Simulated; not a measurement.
**Rh: a relaxation**

Aim: relax this structure of elemental Rh; it need not be the element's stable one.

Method: DFT PBE+D3(BJ), scalar-relativistic, plane waves, PAW.

**The experiment to reproduce.**

From “Strong-coupling superconductivity of SrIr2 and SrRh2: Phonon engineering of metallic Ir and Rh”, 2021, arxiv:2108.03692, for a bulk crystal of Rh: lattice constant a 3.803 Å.

How close the calculation comes is told below.

## 1. The starting structure

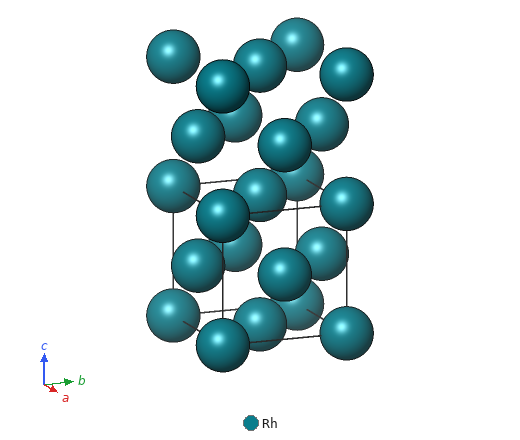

The starting structure, seen slightly off an axis (rhodium blue). 1×1×2 cells are drawn. Atoms on the faces are drawn again on the opposite ones. The cell drawn here is the conventional one.

As a file:

```cif
data_structure
_symmetry_space_group_name_H-M 'P 1'
_symmetry_Int_Tables_number 1
_cell_length_a 2.6912
_cell_length_b 2.6912
_cell_length_c 2.6912
_cell_angle_alpha 60.000
_cell_angle_beta 60.000
_cell_angle_gamma 60.000
_cell_volume 13.78
loop_
_atom_site_label
_atom_site_type_symbol
_atom_site_fract_x
_atom_site_fract_y
_atom_site_fract_z
_atom_site_occupancy
Rh1 Rh 0.00000 0.00000 0.00000 1
```

Source of the structure: the Materials Project (structure only).

## 2. A first look at the start

Contents of input.yaml:

```yaml
crystal:
  lattice:
    - [0.0, 1.9029860865, 1.9029860865]
    - [1.9029860865, 0.0, 1.9029860865]
    - [1.9029860865, 1.9029860865, 0.0]
  atoms:
    - { symbol: Rh, position: [0.0, 0.0, 0.0] }
basis:
  ecutwfc: 420
kpoints:
  mp_grid: { grid: [8, 8, 8] }
hamiltonian:
  xc: pbe
  dispersion: d3bj
scf:
  occupations: { method: gaussian, width: 0.1 }
output:
  forces: true
  stress: true
  eigenvalues: true
```

Standard output, shortened:

```text
[...]
SCF converged after 6 iterations
Free energy (F): -6403.503162 eV
[...]
E sigma→0 (E₀):  -6403.498342 eV
Entropy (-TS):   -0.009641 eV (-9.641 meV/atom)
Fermi energy:    22.359520 eV
[...]
--- Forces (eV/Å), atoms counted from 1 ---
  atom   1  Rh    -0.00000000     0.00000000     0.00000000
[...]
--- Stress (GPa, compression-positive) ---
       -1.896943      -0.000000      -0.000000
       -0.000000      -1.896943       0.000000
        0.000000       0.000000      -1.896943
  P = ⅓ Tr σ = -1.8969 GPa (-18.969 kbar)
--- Band table (eV; the first three rows and the last of 29) ---
  k-point 0: bands = ["-56.5121", "-23.9863", "-23.9863", "-23.9863", "14.3781", "19.2720", "19.2720", "19.2720", "21.3599", "21.3599", "38.1186", "43.4521", "43.4521"]
[...]
```

It took 0.22 s on 2 threads of an x86-64 CPU, shared host; peak memory 0.28 GiB.

The probe gives pressure -1.9 GPa, largest force 0.00 eV/Å, gap on this mesh none (metal). The gap decides the next run's mesh: 18×18×18 points.

## 3. Relaxing cell and atoms

input.yaml, as its differences from that of step 2:

```diff
@@ -10,3 +10,3 @@
 kpoints:
-  mp_grid: { grid: [8, 8, 8] }
+  mp_grid: { grid: [18, 18, 18] }
 hamiltonian:
@@ -20 +20,6 @@
   eigenvalues: true
+relax:
+  adjacent_minimum: "off"
+  f_tol: 0.005
+  max_steps: 80
+  cell: { stress_tol: 0.05 }
```

Standard output:

```text
Warning: RAYON_NUM_THREADS=2 ignored (pool sized by the plan → 2); use --threads N
Engine: dft, x86_64-unknown-linux-gnu
Pseudopotentials: kind: paw
Pseudopotential: Rh, paw, valence charge 17, recommended cutoff 420 eV (normal), Rh.paw
Functional definition: PBE
  parameter kappa = 0.804
  parameter beta = 0.06672455060314922
  exchange = pbe_x(kappa = kappa, mu = beta*pi^2/3)
  correlation = pbe_c(beta = beta)
Crystal: 1 atoms, lattice volume = 13.783 Å³
Basis set: ecut = 420 eV, 283 PW (Γ), exchange–correlation on 36×36×36 points (8 copies of the dense FFT grid, shifted against one another)
Bands: 13, of which v1, the nominal top of the filled ones, is band 9 counted from 1 (8 counted from 0)
Symmetry: 48 space group operations
Space group: Fm-3m (ITA 225), of the structure as read, at distance tolerance 2.4e-5 Å
k-points: 195 of 5832
Non-local potential: Rh, projectors of the file, l = 0: 3, l = 1: 2, l = 2: 2, l = 3: 1
PAW form: soft (Blöchl's): semilocal exchange-correlation on the pseudo side does not see the compensation charge
PAW one-centre angular grid: Rh, 590 points (default); XC on 64 Gauss nodes
Initial density: superposition of atomic densities (neutral atoms: chi_scale 0, normalization atom), corrected by the library's trained network
Initial wavefunctions: pseudopotential atomic-orbital guess
Functional: x = pbe(κ = 0.804, μ = 0.2195149727645171), c = pbe(β = 0.06672455060314922)
SCF iter   1: F=—  HF=-6403.533750 eV  |F-HF|=—  |Δ(HF+E_count)|=         —  Δρ=2.71e-3  dr2=2.48e-4  ethr=1.77e-3  ⟨swp⟩=4.9  Hψ=14032  notcnv=0
preconditioner: auto → none  [metal: Δε(μ)=0.008 eV  Ē_g=13.993 eV  σ=0.100 eV  W_gap=0.05  n_scr=0 (ndim 8)  ℏωp=30.0 eV  f_vac=0.000  D(μ)=1.39/eV (n_scr^D=14)]
SCF iter   2: F=—  HF=-6403.533862 eV  |F-HF|=—  |Δ(HF+E_count)|=   1.12e-4  Δρ=1.40e-3  dr2=5.28e-5  ethr=1.46e-6  ⟨swp⟩=2.8  Hψ=5835  notcnv=0
SCF iter   3: F=—  HF=-6403.533892 eV  |F-HF|=—  |Δ(HF+E_count)|=   3.03e-5  Δρ=6.44e-4  dr2=1.16e-5  ethr=3.11e-7  ⟨swp⟩=2.0  Hψ=3388  notcnv=0
SCF iter   4: F=—  HF=-6403.533905 eV  |F-HF|=—  |Δ(HF+E_count)|=   1.23e-5  Δρ=6.47e-5  dr2=2.22e-7  ethr=6.84e-8  ⟨swp⟩=2.3  Hψ=3679  notcnv=0
iter 5 did not close the SCF: its close was put off for the readings that it lacked (scf_convergence_deferred on its scf_iter line)
SCF iter   5: F=-6403.533905 eV  HF=-6403.533905 eV  |F-HF|=1.29e-9  |Δ(HF+E_count)|=   4.01e-8  Δρ=1.01e-5  dr2=3.62e-9  ethr=1.31e-9  ⟨swp⟩=2.5  Hψ=3596  notcnv=0
SCF iter   6: F=-6403.533905 eV  HF=-6403.533905 eV  |F-HF|=1.05e-10  |Δ(HF+E_count)|=  7.54e-10  Δρ=1.78e-6  dr2=2.03e-10  ethr=2.13e-11  ⟨swp⟩=1.9  Hψ=8300  notcnv=0
SCF 1 converged in 6 iterations: F = -6403.533905 eV  dr2 = 2.03e-10
relax step   1: F+E_penalty+E_count = -6403.53390462 eV  Δ(F+E_penalty+E_count) = +0.000e0 eV  max|allowed force component| = 0.000e0 eV/Å  Δτ_max = 0.0000 Å  P = -2.733 GPa  Ω = 13.783 Å³  (6 SCF iters, dr2 threshold 1.00e-7 eV, accepted)
Crystal: 1 atoms, lattice volume = 13.535 Å³
Basis set: ecut = 420 eV, 259 PW (Γ), exchange–correlation on 36×36×36 points (8 copies of the dense FFT grid, shifted against one another)
Initial density: handed on by an earlier stage of this run
Initial wavefunctions: those handed on with the density
iter 1 solved again at ethr=2.18e-6 eV; its pass at ethr=3.10e-3 eV (dr2=3.70e-4 eV) is discarded
SCF iter   1: F=—  HF=-6403.534518 eV  |F-HF|=—  |Δ(HF+E_count)|=         —  Δρ=1.69e-3  dr2=3.33e-4  ethr=2.18e-6  ⟨swp⟩=1.2  Hψ=17055  notcnv=0
preconditioner: auto → none  [metal: Δε(μ)=0.011 eV  Ē_g=14.189 eV  σ=0.100 eV  W_gap=0.06  n_scr=0 (ndim 8)  ℏωp=30.3 eV  f_vac=0.000  D(μ)=1.34/eV (n_scr^D=14)]
SCF iter   2: F=—  HF=-6403.534454 eV  |F-HF|=—  |Δ(HF+E_count)|=   6.47e-5  Δρ=8.05e-4  dr2=3.51e-5  ethr=1.96e-6  ⟨swp⟩=2.1  Hψ=3472  notcnv=0
SCF iter   3: F=—  HF=-6403.534448 eV  |F-HF|=—  |Δ(HF+E_count)|=   5.68e-6  Δρ=3.46e-4  dr2=5.13e-6  ethr=2.07e-7  ⟨swp⟩=2.8  Hψ=3991  notcnv=0
SCF iter   4: F=-6403.534450 eV  HF=-6403.534450 eV  |F-HF|=3.64e-8  |Δ(HF+E_count)|=   1.69e-6  Δρ=3.61e-5  dr2=4.24e-8  ethr=5.88e-10  ⟨swp⟩=3.1  Hψ=9224  notcnv=0
SCF 2 converged in 4 iterations: F = -6403.534450 eV  dr2 = 4.24e-8
relax step   2: F+E_penalty+E_count = -6403.53444971 eV  Δ(F+E_penalty+E_count) = -5.451e-4 eV  max|allowed force component| = 0.000e0 eV/Å  Δτ_max = 0.0000 Å  P = +2.355 GPa  Ω = 13.535 Å³  energy of the carried Pulay correction = +1.790e-4 eV  (4 SCF iters, dr2 threshold 1.00e-7 eV, accepted)
Crystal: 1 atoms, lattice volume = 13.648 Å³
iter 1 solved again at ethr=3.64e-7 eV; its pass at ethr=3.10e-3 eV (dr2=6.19e-5 eV) is discarded
SCF iter   1: F=—  HF=-6403.535192 eV  |F-HF|=—  |Δ(HF+E_count)|=         —  Δρ=7.55e-4  dr2=6.92e-5  ethr=3.64e-7  ⟨swp⟩=2.0  Hψ=16835  notcnv=0
preconditioner: auto → none  [metal: Δε(μ)=0.010 eV  Ē_g=14.102 eV  σ=0.100 eV  W_gap=0.06  n_scr=0 (ndim 8)  ℏωp=30.2 eV  f_vac=0.000  D(μ)=1.36/eV (n_scr^D=14)]
SCF iter   2: F=—  HF=-6403.535179 eV  |F-HF|=—  |Δ(HF+E_count)|=   1.27e-5  Δρ=3.62e-4  dr2=7.49e-6  ethr=3.64e-7  ⟨swp⟩=2.3  Hψ=3676  notcnv=0
SCF iter   3: F=—  HF=-6403.535178 eV  |F-HF|=—  |Δ(HF+E_count)|=   1.32e-6  Δρ=1.52e-4  dr2=1.02e-6  ethr=4.41e-8  ⟨swp⟩=2.7  Hψ=3964  notcnv=0
SCF iter   4: F=-6403.535178 eV  HF=-6403.535178 eV  |F-HF|=6.09e-9  |Δ(HF+E_count)|=   2.98e-7  Δρ=1.46e-5  dr2=6.82e-9  ethr=5.88e-10  ⟨swp⟩=3.0  Hψ=9092  notcnv=0
SCF 3 converged in 4 iterations: F = -6403.535178 eV  dr2 = 6.82e-9
relax step   3: F+E_penalty+E_count = -6403.53517825 eV  Δ(F+E_penalty+E_count) = -7.285e-4 eV  max|allowed force component| = 0.000e0 eV/Å  Δτ_max = 0.0000 Å  P = -0.048 GPa  Ω = 13.648 Å³  energy of the carried Pulay correction = +9.657e-5 eV  (4 SCF iters, dr2 threshold 1.00e-7 eV, accepted)
Initial wavefunctions: pseudopotential atomic-orbital guess (no wavefunctions were taken with the density)
iter 1 solved again at ethr=1.50e-8 eV; its pass at ethr=3.10e-3 eV (dr2=2.55e-6 eV) is discarded
SCF iter   1: F=—  HF=-6403.535089 eV  |F-HF|=—  |Δ(HF+E_count)|=         —  Δρ=3.21e-5  dr2=1.99e-8  ethr=1.50e-8  ⟨swp⟩=3.0  Hψ=20981  notcnv=0
preconditioner: auto → none  [metal: Δε(μ)=0.010 eV  Ē_g=14.100 eV  σ=0.100 eV  W_gap=0.06  n_scr=0 (ndim 8)  ℏωp=30.2 eV  f_vac=0.000  D(μ)=1.36/eV (n_scr^D=14)]
SCF iter   2: F=—  HF=-6403.535090 eV  |F-HF|=—  |Δ(HF+E_count)|=   1.09e-6  Δρ=1.59e-5  dr2=4.90e-9  ethr=1.17e-10  ⟨swp⟩=2.6  Hψ=4287  notcnv=0
SCF iter   3: F=—  HF=-6403.535090 eV  |F-HF|=—  |Δ(HF+E_count)|=   7.14e-9  Δρ=4.24e-6  dr2=1.86e-9  ethr=2.88e-11  ⟨swp⟩=2.2  Hψ=3564  notcnv=0
SCF iter   4: F=—  HF=-6403.535090 eV  |F-HF|=—  |Δ(HF+E_count)|=  3.20e-10  Δρ=7.56e-7  dr2=2.23e-11  ethr=1.10e-11  ⟨swp⟩=2.7  Hψ=4002  notcnv=0
SCF iter   5: F=-6403.535090 eV  HF=-6403.535090 eV  |F-HF|=1.82e-12  |Δ(HF+E_count)|=  5.46e-12  Δρ=5.46e-8  dr2=2.66e-13  ethr=1.00e-12  ⟨swp⟩=4.7  Hψ=8605  notcnv=0
SCF 4 converged in 5 iterations: F = -6403.535090 eV  dr2 = 2.66e-13
relax step   4: F+E_penalty+E_count = -6403.53509042 eV  Δ(F+E_penalty+E_count) = +8.783e-5 eV  max|allowed force component| = 0.000e0 eV/Å  Δτ_max = 0.0000 Å  P = -0.046 GPa  Ω = 13.648 Å³  stress off target by 4.56e-2 GPa  SCF on the basis re-selected at this cell (its energy is not comparable with the rows above)  (5 SCF iters)
basis re-selected at this cell: Δ(F+E_penalty+E_count) = +8.783e-5 eV, ΔP = +0.002 GPa vs the last step (what re-selecting the basis moved, of the pressure what is left beyond the Pulay correction that the steps carried, after the strain that the cell walked since its last selection, with what the two solves' SCF thresholds leave and, on support functions, any second-order correction that the steps lacked; it is no measure of the basis error at this ecutwfc). This SCF's stress stands 4.56e-2 GPa from its target on what of the cell is left free (relax.cell.stress_tol is 5.00e-2 GPa) and its largest allowed force component is 0.00e0 eV/Å (relax.f_tol is 5.00e-3 eV/Å): within both
SCF converged after 5 iterations
Free energy (F): -6403.535090 eV
Harris-Foulkes:  -6403.535090 eV  (|F-HF|=1.82e-12)
Internal energy: -6403.528285 eV  (E = F + TS)
E sigma→0 (E₀):  -6403.531688 eV
Entropy (-TS):   -0.006805 eV (-6.805 meV/atom)
Fermi energy:    22.609711 eV
--- Per-component energies (eV) ---
  E_band       = -82.132089
  E_kinetic    = 573.786331
  E_local      = -1554.239544  (includes V_loc(G=0)·N_el)
  E_nonlocal   = 354.486563
  E_hartree    = 546.893418
  E_xc         = -222.161925
  E_vxc        = -278.932010  (∫ρ·V_xc dr)
  E_paw        = -3586.872670  (= ΣΔE_a)
  E_vpaw       = -271.021123  (= ΣTr[D̂ρ^β])
  E_aug_tail   = 0.000837  (compensation charges beyond the density's cutoff)
  E_ewald      = -2514.768853
  E_disp       = -0.652442  (pairwise vdW)
  E_smearing   = -0.006805  (= −TS)
  E_closure    = 0.000000  (closes the sum)
  Σ components = -6403.535090   (vs F -6403.535090, Δ=0.00e0)
--- Forces (eV/Å), atoms counted from 1 ---
  atom   1  Rh    -0.00000000    -0.00000000    -0.00000000
  max |Σ_I F_I| component: 3.70e-32 eV/Å
--- Stress (GPa, compression-positive) ---
       -0.045636      -0.000000      -0.000000
       -0.000000      -0.045636      -0.000000
       -0.000000      -0.000000      -0.045636
  P = ⅓ Tr σ = -0.0456 GPa (-0.456 kbar)
--- Band table (eV; the first three rows and the last of 195) ---
  k-point 0: bands = ["-56.3039", "-23.7622", "-23.7622", "-23.7622", "14.5862", "19.4850", "19.4850", "19.4850", "21.5951", "21.5951", "38.3984", "43.7706", "43.7706"]
  k-point 1: bands = ["-56.3004", "-23.7856", "-23.7653", "-23.7653", "14.7118", "19.4290", "19.5347", "19.5347", "21.5672", "21.5672", "38.5794", "43.1157", "43.9543"]
  k-point 2: bands = ["-56.2903", "-23.8529", "-23.7744", "-23.7744", "15.0719", "19.2891", "19.6642", "19.6642", "21.5072", "21.5072", "39.0654", "41.7249", "44.4839"]
  k-point 194: bands = ["-56.1486", "-24.2944", "-24.2193", "-24.0460", "17.4664", "18.3146", "19.2456", "21.4511", "23.6058", "31.5140", "33.0028", "33.9288", "35.3319"]
--- Relaxed structure (3 steps of the walk, 3 accepted, 1 SCFs on fresh bases) ---
  F+E_penalty+E_count = -6403.53509042 eV   max|allowed force component| = 0.000e0 eV/Å   (the final SCF, on the basis selected at the relaxed cell)
  cell:  # Å, volume = 13.6485 Å³
    - [6.114446439474708e-34, 1.8967838968076065, 1.8967838968076065]
    - [1.8967838968076065, 1.2738430082238973e-34, 1.8967838968076065]
    - [1.8967838968076065, 1.8967838968076065, 4.331066227961251e-34]
  atoms:
    - { symbol: Rh, position: [0.0, 0.0, 0.0] }
```

Wall time 2.6 s (2 threads of an x86-64 CPU, shared host); peak memory 0.34 GiB.

Step by step:

```csv
step,E - E(step 1) (eV/cell),largest force component (eV/Å),pressure (GPa),volume (Å³)
1,0.0000,0.0000,-2.73,13.78
2,-0.0005,0.0000,2.36,13.53
3,-0.0013,0.0000,-0.05,13.65
4,-0.0012,0.0000,-0.05,13.65
```

Step 1 is the start. Step 4 repeats the geometry before it on a plane-wave basis chosen anew for that cell, so its energy need not be comparable with the rows above.

Lengths and angles in the start's conventional setting:

|  | before | after | change |
| --- | --- | --- | --- |
| a (Å) | 3.806 | 3.794 | -0.3 % |
| b (Å) | 3.806 | 3.794 | -0.3 % |
| c (Å) | 3.806 | 3.794 | -0.3 % |
| volume (Å³/atom) | 13.78 | 13.65 | -1.0 % |
| shortest distance (Å) | 2.691 | 2.682 | -0.3 % |
| space group (0.01 Å) | Fm-3m | Fm-3m | same |

Forces and stress were held to the start's 48 operations: a distortion of lower symmetry was not tested.

## 4. What came out

| quantity | value |
| --- | --- |
| relaxed cell (conventional) | a = 3.794 Å, b = 3.794 Å, c = 3.794 Å, α = 90.00°, β = 90.00°, γ = 90.00° |
| space group (0.01 Å) | Fm-3m (No. 225) |
| volume | 13.65 Å³/atom |
| energy, smearing taken to zero | -6403.5317 eV/atom |
| gap on the mesh | none (metal) |
| remaining pressure | -0.05 GPa |

**Reading.** Relaxation lowered the volume by 1.0 %. Measured lattice constant a of Rh: 3.803 Å (quoted in “Strong-coupling superconductivity of SrIr2 and SrRh2: Phonon engineering of metallic Ir and Rh”, 2021, arxiv:2108.03692). This calculation gives 3.794 Å (-0.2 %). That is the cell relaxed with PBE+D3(BJ), without thermal expansion or zero-point motion. The mesh shows no gap.
